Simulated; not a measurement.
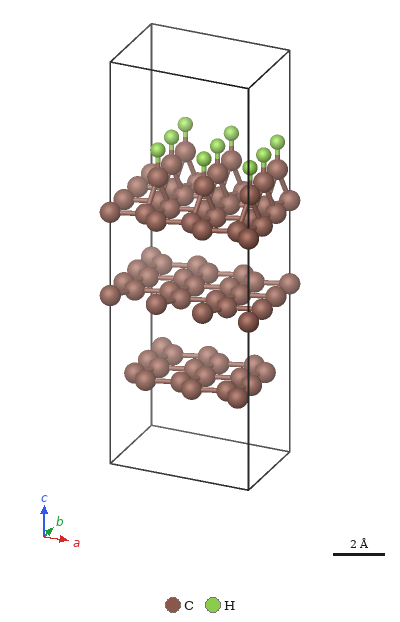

Figure 1. The structure as given in the input (ball-and-stick view of the 3 × 3 repeat of the cell, with the vacuum cut short, seen slightly off an axis). An atom can appear more than once, as a periodic image.

# C₇H: geometry relaxation (part 1 of 4)

The run: geometry relaxation of C₇H (slab, 8 atoms in the cell). Method and program: DFT PBE+D3(BJ), scalar-relativistic, plane waves, PAW, spin-polarised.

The structure derives from an entry of the Crystallography Open Database. The input holds or restrains some coordinates. Forces given for the steps count only the free coordinates. It belongs to a series of runs on one base structure; here: CH put at a bridge C-C site.

**Log**
```
Engine: dft, aarch64-unknown-linux-gnu
Pseudopotentials: kind: paw
Pseudopotential: C, paw, valence charge 4, recommended cutoff 420 eV (normal), C.paw
Pseudopotential: H, paw, valence charge 1, recommended cutoff 420 eV (normal), H.paw
Functional definition: PBE
  parameter kappa = 0.804
  parameter beta = 0.06672455060314922
  exchange = pbe_x(kappa = kappa, mu = beta*pi^2/3)
  correlation = pbe_c(beta = beta)
Crystal: 8 atoms, lattice volume = 141.025 Å³
Basis set: ecut = 420 eV, 2675 PW (Γ), exchange–correlation on 36×36×360 points (8 copies of the dense FFT grid, shifted against one another)
Bands: 23, of which v1, the nominal top of the filled ones, is band 15 counted from 1 (14 counted from 0)
Symmetry: 2 space group operations
k-points: 43 of 144 (time reversal used)
Non-local potential: C, projectors of the file, l = 0: 2, l = 1: 2, l = 2: 1
Non-local potential: H, projectors of the file, l = 0: 2, l = 1: 1
PAW form: soft (Blöchl's): semilocal exchange-correlation on the pseudo side does not see the compensation charge
PAW one-centre angular grid: C, 110 points (default); XC on 64 Gauss nodes
PAW one-centre angular grid: H, 110 points (default); XC on 64 Gauss nodes
Starting moments: Σ|m| = 1 μB on 1 of 8 sites
Initial wavefunctions: pseudopotential atomic-orbital guess
Functional: x = pbe(κ = 0.804, μ = 0.2195149727645171), c = pbe(β = 0.06672455060314922)
SCF iter   1: F=—  HF=-1771.569453 eV  |F-HF|=—  |Δ(HF+E_count)|=         —  Δρ=4.68e-2 (↑4.21e-2 ↓4.68e-2)  dr2=1.06e1  dr2_m=1.49e-1  M=0.253 μB ∫|m|=0.351 μB  β_m=0.30  ethr=3.10e-3  p=0.000 e·Å  D=1.92e-7 V/Å  ΔV_dip=-0.00 eV  dr2_dipole=1.42e-1  V_vac-E_F(+/−)=7.95/7.95 eV  ⟨swp⟩=9.3  Hψ=12674  notcnv=0  defer=22
efield: sawtooth ramp at fractional position 0.9681 (placed from the atoms, in the widest stretch of the axis that holds none; the zero of the levels goes with the place), width 0.0400; the density the first Hamiltonian is built on has a dipole p = 0.000 e·Å; the dipole correction subtracts the counter field D = 1.92e-7 V/Å, which shifts the + side's vacuum level by -0.00 eV against the − side's; the planar-averaged density in the ramp window peaks in size at 5.2e-7 e/Å³
preconditioner: auto → none  [insulator: Δε(μ)=0.073 eV  Ē_g=16.504 eV  σ=0.050 eV  W_gap=0.52  n_scr=16 (ndim 8)  ℏωp=16.8 eV  f_vac=0.535  D(μ)=0.48/eV (n_scr^D=6)  ε∞_Penn≈2.0]
SCF iter   2: F=—  HF=-1768.790238 eV  |F-HF|=—  |Δ(HF+E_count)|=    2.78e0  Δρ=2.96e-2 (↑2.54e-2 ↓2.96e-2)  dr2=4.42e0  dr2_m=8.07e-2  M=0.251 μB ∫|m|=0.321 μB  β_m=0.30  ethr=3.10e-3  p=0.141 e·Å  D=1.81e-1 V/Å  ΔV_dip=-4.85 eV  dr2_dipole=5.44e-1  V_vac-E_F(+/−)=2.89/7.74 eV  ⟨swp⟩=3.7  Hψ=4688  notcnv=0  defer=339  κ⁻¹=1.0e0(r=1)
SCF iter   3: F=—  HF=-1772.871851 eV  |F-HF|=—  |Δ(HF+E_count)|=    4.08e0  Δρ=4.49e-2 (↑4.49e-2 ↓3.26e-2)  dr2=1.80e2  dr2_m=1.09e-1  M=0.075 μB ∫|m|=0.161 μB  β_m=0.30  ethr=3.10e-3  p=-0.128 e·Å  D=-1.65e-1 V/Å  ΔV_dip=4.41 eV  dr2_dipole=8.03e1  V_vac-E_F(+/−)=5.82/1.41 eV  ⟨swp⟩=4.6  Hψ=4896  notcnv=0  defer=231  κ⁻¹=1.1e-2(r=2)
SCF iter   4: F=—  HF=-1768.168911 eV  |F-HF|=—  |Δ(HF+E_count)|=    4.70e0  Δρ=1.37e-2 (↑1.25e-2 ↓1.37e-2)  dr2=7.92e0  dr2_m=2.98e-2  M=0.193 μB ∫|m|=0.224 μB  β_m=0.30  ethr=3.10e-3  p=0.159 e·Å  D=2.04e-1 V/Å  ΔV_dip=-5.47 eV  dr2_dipole=4.15e0  V_vac-E_F(+/−)=1.55/7.02 eV  ⟨swp⟩=4.0  Hψ=4368  notcnv=0  defer=287  κ⁻¹=2.0e-3(r=3)
SCF iter   5: F=—  HF=-1767.868019 eV  |F-HF|=—  |Δ(HF+E_count)|=   3.01e-1  Δρ=9.09e-3 (↑7.75e-3 ↓9.09e-3)  dr2=8.48e-1  dr2_m=1.42e-2  M=0.205 μB ∫|m|=0.226 μB  β_m=0.30  ethr=3.10e-3  p=0.089 e·Å  D=1.15e-1 V/Å  ΔV_dip=-3.08 eV  dr2_dipole=2.76e-1  V_vac-E_F(+/−)=2.07/5.15 eV  ⟨swp⟩=2.8  Hψ=3177  notcnv=0  defer=283  κ⁻¹=4.3e-4(r=4)
SCF iter   6: F=—  HF=-1767.820411 eV  |F-HF|=—  |Δ(HF+E_count)|=   4.76e-2  Δρ=5.26e-3 (↑3.96e-3 ↓5.26e-3)  dr2=2.21e-1  dr2_m=8.90e-3  M=0.172 μB ∫|m|=0.195 μB  β_m=0.30  ethr=2.93e-3  p=0.067 e·Å  D=8.56e-2 V/Å  ΔV_dip=-2.30 eV  dr2_dipole=3.93e-2  V_vac-E_F(+/−)=2.41/4.70 eV  ⟨swp⟩=1.9  Hψ=2809  notcnv=0  defer=278  κ⁻¹=1.5e-4(r=5)
SCF iter   7: F=—  HF=-1767.827662 eV  |F-HF|=—  |Δ(HF+E_count)|=   7.25e-3  Δρ=3.57e-3 (↑3.57e-3 ↓3.34e-3)  dr2=1.98e-1  dr2_m=5.98e-3  M=0.161 μB ∫|m|=0.180 μB  β_m=0.30  ethr=7.60e-4  p=0.082 e·Å  D=1.05e-1 V/Å  ΔV_dip=-2.81 eV  dr2_dipole=1.28e-1  V_vac-E_F(+/−)=1.84/4.65 eV  ⟨swp⟩=2.9  Hψ=2222  notcnv=0  defer=300  κ⁻¹=3.5e-5(r=6)
SCF iter   8: F=—  HF=-1767.815319 eV  |F-HF|=—  |Δ(HF+E_count)|=   1.23e-2  Δρ=3.06e-3 (↑1.76e-3 ↓3.06e-3)  dr2=8.19e-2  dr2_m=3.81e-3  M=0.149 μB ∫|m|=0.167 μB  β_m=0.80  ethr=6.82e-4  p=0.053 e·Å  D=6.77e-2 V/Å  ΔV_dip=-1.81 eV  dr2_dipole=3.41e-3  V_vac-E_F(+/−)=2.43/4.24 eV  ⟨swp⟩=2.9  Hψ=2299  notcnv=0  defer=302
Mixer restart at iter 8: flushing history
spin-set hold released at iteration 8 (site moments contracting): the magnetisation degrees of freedom join the quasi-Newton model from the next iteration; the mixer history was flushed
SCF iter   9: F=—  HF=-1767.846968 eV  |F-HF|=—  |Δ(HF+E_count)|=   3.16e-2  Δρ=3.92e-3 (↑3.92e-3 ↓1.77e-3)  dr2=5.36e-1  dr2_m=2.57e-3  M=0.116 μB ∫|m|=0.125 μB  β_m=0.82  ethr=2.82e-4  p=0.031 e·Å  D=3.96e-2 V/Å  ΔV_dip=-1.06 eV  dr2_dipole=1.65e-1  V_vac-E_F(+/−)=1.99/3.05 eV  ⟨swp⟩=3.4  Hψ=3841  notcnv=0  defer=273  κ⁻¹=1.0e0(r=1)
density mixer auto → broyden: no gap read (density of states about μ 0.64 of a free-electron gas's, 16 screened modes)
SCF iter  10: F=—  HF=-1767.817851 eV  |F-HF|=—  |Δ(HF+E_count)|=   2.91e-2  Δρ=1.73e-3 (↑1.73e-3 ↓1.39e-3)  dr2=1.03e-1  dr2_m=1.21e-3  M=0.113 μB ∫|m|=0.122 μB  β_m=0.87  ethr=2.82e-4  p=0.068 e·Å  D=8.69e-2 V/Å  ΔV_dip=-2.33 eV  dr2_dipole=6.57e-2  V_vac-E_F(+/−)=1.97/4.30 eV  ⟨swp⟩=3.3  Hψ=3322  notcnv=0  defer=275  κ⁻¹=4.4e-2(r=2)
SCF iter  11: F=—  HF=-1767.813064 eV  |F-HF|=—  |Δ(HF+E_count)|=   4.79e-3  Δρ=1.15e-3 (↑1.15e-3 ↓1.03e-3)  dr2=2.71e-2  dr2_m=7.74e-4  M=0.115 μB ∫|m|=0.122 μB  β_m=1.20  ethr=2.82e-4  p=0.051 e·Å  D=6.58e-2 V/Å  ΔV_dip=-1.76 eV  dr2_dipole=1.90e-2  V_vac-E_F(+/−)=2.26/4.03 eV  ⟨swp⟩=2.7  Hψ=3013  notcnv=0  defer=281  κ⁻¹=4.0e-4(r=3)
SCF iter  12: F=—  HF=-1767.814423 eV  |F-HF|=—  |Δ(HF+E_count)|=   1.36e-3  Δρ=7.25e-4 (↑6.97e-4 ↓7.25e-4)  dr2=2.76e-2  dr2_m=1.32e-4  M=0.099 μB ∫|m|=0.101 μB  β_m=1.20  ethr=9.35e-5  p=0.062 e·Å  D=7.93e-2 V/Å  ΔV_dip=-2.12 eV  dr2_dipole=1.74e-2  V_vac-E_F(+/−)=2.18/4.30 eV  ⟨swp⟩=2.5  Hψ=1981  notcnv=0  defer=282  κ⁻¹=3.6e-4(r=4)
SCF iter  13: F=—  HF=-1767.814061 eV  |F-HF|=—  |Δ(HF+E_count)|=   3.62e-4  Δρ=4.94e-4 (↑4.88e-4 ↓4.94e-4)  dr2=8.79e-3  dr2_m=7.62e-5  M=0.085 μB ∫|m|=0.087 μB  β_m=1.20  ethr=9.35e-5  p=0.060 e·Å  D=7.69e-2 V/Å  ΔV_dip=-2.06 eV  dr2_dipole=6.28e-3  V_vac-E_F(+/−)=2.18/4.24 eV  ⟨swp⟩=1.1  Hψ=2667  notcnv=0  defer=278  κ⁻¹=1.2e-4(r=5)
SCF iter  14: F=—  HF=-1767.814039 eV  |F-HF|=—  |Δ(HF+E_count)|=   2.25e-5  Δρ=4.19e-4 (↑2.78e-4 ↓4.19e-4)  dr2=5.78e-3  dr2_m=6.93e-5  M=0.071 μB ∫|m|=0.072 μB  β_m=1.20  ethr=3.03e-5  p=0.058 e·Å  D=7.50e-2 V/Å  ΔV_dip=-2.01 eV  dr2_dipole=3.85e-3  V_vac-E_F(+/−)=2.21/4.22 eV  ⟨swp⟩=1.0  Hψ=1709  notcnv=0  defer=278  κ⁻¹=5.4e-5(r=6)
SCF iter  15: F=—  HF=-1767.814057 eV  |F-HF|=—  |Δ(HF+E_count)|=   1.82e-5  Δρ=2.84e-4 (↑1.83e-4 ↓2.84e-4)  dr2=1.04e-3  dr2_m=5.50e-5  M=0.052 μB ∫|m|=0.053 μB  β_m=1.20  ethr=1.99e-5  p=0.057 e·Å  D=7.29e-2 V/Å  ΔV_dip=-1.95 eV  dr2_dipole=6.87e-4  V_vac-E_F(+/−)=2.22/4.18 eV  ⟨swp⟩=1.1  Hψ=1707  notcnv=0  defer=278  κ⁻¹=4.7e-6(r=7)
SCF iter  16: F=—  HF=-1767.814320 eV  |F-HF|=—  |Δ(HF+E_count)|=   2.63e-4  Δρ=2.27e-4 (↑9.12e-5 ↓2.27e-4)  dr2=7.52e-4  dr2_m=2.30e-5  M=0.030 μB ∫|m|=0.031 μB  β_m=1.20  ethr=3.57e-6  p=0.056 e·Å  D=7.25e-2 V/Å  ΔV_dip=-1.94 eV  dr2_dipole=3.22e-4  V_vac-E_F(+/−)=2.23/4.17 eV  ⟨swp⟩=1.7  Hψ=1936  notcnv=0  defer=278  κ⁻¹=4.3e-6(r=8)
SCF iter  17: F=—  HF=-1767.814428 eV  |F-HF|=—  |Δ(HF+E_count)|=   1.08e-4  Δρ=5.90e-5 (↑4.45e-5 ↓5.90e-5)  dr2=5.18e-5  dr2_m=1.20e-6  M=0.014 μB ∫|m|=0.014 μB  β_m=1.20  ethr=2.59e-6  p=0.056 e·Å  D=7.24e-2 V/Å  ΔV_dip=-1.94 eV  dr2_dipole=2.85e-5  V_vac-E_F(+/−)=2.22/4.16 eV  ⟨swp⟩=1.8  Hψ=2095  notcnv=0  defer=278  κ⁻¹=2.7e-6(r=8)
SCF iter  18: F=—  HF=-1767.814465 eV  |F-HF|=—  |Δ(HF+E_count)|=   3.65e-5  Δρ=5.35e-5 (↑3.17e-5 ↓5.35e-5)  dr2=6.69e-6  dr2_m=1.83e-6  M=0.011 μB ∫|m|=0.011 μB  β_m=1.20  ethr=7.76e-8  p=0.056 e·Å  D=7.23e-2 V/Å  ΔV_dip=-1.94 eV  dr2_dipole=3.27e-7  V_vac-E_F(+/−)=2.21/4.15 eV  ⟨swp⟩=16.6  Hψ=14432  notcnv=0  κ⁻¹=1.8e-6(r=8)
SCF iter  19: F=—  HF=-1767.814498 eV  |F-HF|=—  |Δ(HF+E_count)|=   3.34e-5  Δρ=2.37e-5 (↑2.33e-5 ↓2.37e-5)  dr2=4.17e-5  dr2_m=2.61e-7  M=0.004 μB ∫|m|=0.004 μB  β_m=1.20  ethr=2.31e-8  p=0.057 e·Å  D=7.26e-2 V/Å  ΔV_dip=-1.95 eV  dr2_dipole=3.04e-5  V_vac-E_F(+/−)=2.21/4.15 eV  ⟨swp⟩=8.3  Hψ=9163  notcnv=0  κ⁻¹=2.8e-6(r=8)
SCF iter  20: F=—  HF=-1767.814500 eV  |F-HF|=—  |Δ(HF+E_count)|=   1.79e-6  Δρ=1.46e-5 (↑1.46e-5 ↓7.48e-6)  dr2=3.13e-6  dr2_m=4.57e-8  M=0.002 μB ∫|m|=0.002 μB  β_m=1.20  ethr=2.31e-8  p=0.056 e·Å  D=7.25e-2 V/Å  ΔV_dip=-1.94 eV  dr2_dipole=3.32e-8  V_vac-E_F(+/−)=2.21/4.15 eV  ⟨swp⟩=4.6  Hψ=7170  notcnv=0  κ⁻¹=9.6e-6(r=8)
SCF iter  21: F=—  HF=-1767.814502 eV  |F-HF|=—  |Δ(HF+E_count)|=   1.74e-6  Δρ=8.91e-6 (↑7.64e-6 ↓8.91e-6)  dr2=5.92e-6  dr2_m=2.62e-8  M=0.001 μB ∫|m|=0.001 μB  β_m=1.20  ethr=1.08e-8  p=0.057 e·Å  D=7.25e-2 V/Å  ΔV_dip=-1.94 eV  dr2_dipole=4.07e-6  V_vac-E_F(+/−)=2.21/4.15 eV  ⟨swp⟩=5.3  Hψ=6384  notcnv=0  κ⁻¹=9.3e-6(r=8)
SCF iter  22: F=—  HF=-1767.814502 eV  |F-HF|=—  |Δ(HF+E_count)|=   5.95e-7  Δρ=5.61e-6 (↑1.77e-6 ↓5.61e-6)  dr2=4.55e-7  dr2_m=9.69e-9  M=0.001 μB ∫|m|=0.001 μB  β_m=1.20  ethr=1.08e-8  p=0.056 e·Å  D=7.24e-2 V/Å  ΔV_dip=-1.94 eV  dr2_dipole=4.63e-8  V_vac-E_F(+/−)=2.21/4.15 eV  ⟨swp⟩=4.4  Hψ=5751  notcnv=0  κ⁻¹=2.7e-6(r=8)
SCF iter  23: F=-1767.814502 eV  HF=-1767.814502 eV  |F-HF|=7.83e-8  |Δ(HF+E_count)|=   2.50e-7  Δρ=2.40e-6 (↑1.30e-6 ↓2.40e-6)  dr2=1.01e-7  dr2_m=3.15e-9  M=0.000 μB ∫|m|=0.000 μB  ethr=1.57e-9  p=0.056 e·Å  D=7.24e-2 V/Å  ΔV_dip=-1.94 eV  dr2_dipole=6.67e-8  V_vac-E_F(+/−)=2.21/4.15 eV  ⟨swp⟩=2.9  Hψ=4867  notcnv=0
WARN: the starting moments were not kept: the SCF closed with an absolute magnetisation of 3.4e-4 μB, where they sum to 1 μB in size (1 site). That is at most 0.1 of that sum. Measured as dr2_m measures the in/out step, that magnetisation stands 4.3e-8 eV from none, at or under the dr2_threshold of 2.3e-5 eV: it is no larger than a step whose dr2_m would equal this threshold. The system may hold no moment; this SCF shows only that its start led to no more than that. To try another start: raise the starting moments (crystal.atoms[].spin, magnetization.per_species, magnetization.initial_magnetization, or on a non-collinear deck that types none of these the spinor_matrix: blocks that start its atoms; where the total moment is fixed, keep their sum and leave initial_magnetization as it is; typed ones take the place of any that the run laid by itself, positive ones on a crystal's lanthanoids without a Hubbard term where scf.initial_density.shell_occupations: [] is typed) or, if the notice of its spin-set hold's release reads "site moments contracting" or "site moments show no strong build", lengthen the hold (scf.mixing.spin_hold: { on: { confirm: 4 } }). Each may lead to a state that holds a moment. A second SCF, from the converged charge density, with the starting moments and any scf.initial_density.shell_occupations laid on it anew, would have followed, and was not run: the deck does not ask for one (magnetization.retry_lost_moments is false, the default). To let it run, set magnetization.retry_lost_moments: true and run the deck again, where that key's refused combinations let it; where memory then withholds it, that run's warning says so.
SCF 1 converged in 23 iterations: F = -1767.814502 eV  dr2 = 1.01e-7
  greatest PAW one-centre occupation: 0.676 electrons in one spin orbital (limit 2), on the C atom at site 4 (counted from 0), in its partial waves of l = 0
relax step   1: F+E_penalty+E_count = -1767.81450227 eV  Δ(F+E_penalty+E_count) = +0.000e0 eV  max|allowed force component| = 1.385e0 eV/Å  Δτ_max = 0.0000 Å  (23 SCF iters, dr2 threshold 2.25e-5 eV, accepted)
Initial density: handed on by an earlier stage of this run
Starting moments: Σ|m| = 1 μB on 1 of 8 sites; this step starts from the density that it was given
Initial wavefunctions: those handed on with the density
```

Timing: the PBE+D3(BJ) relaxation behind this (8 atoms in its input) took 9.8 min on one thread of Arm Neoverse V2, with a peak memory of 0.51 GiB. Launch command: `dft run input.yaml --threads 1 --pin off --max-ram 2560MiB --backend cpu --events-out ev --progress --plain --runs-dir out`. The host was shared with other jobs. The program was a development build.
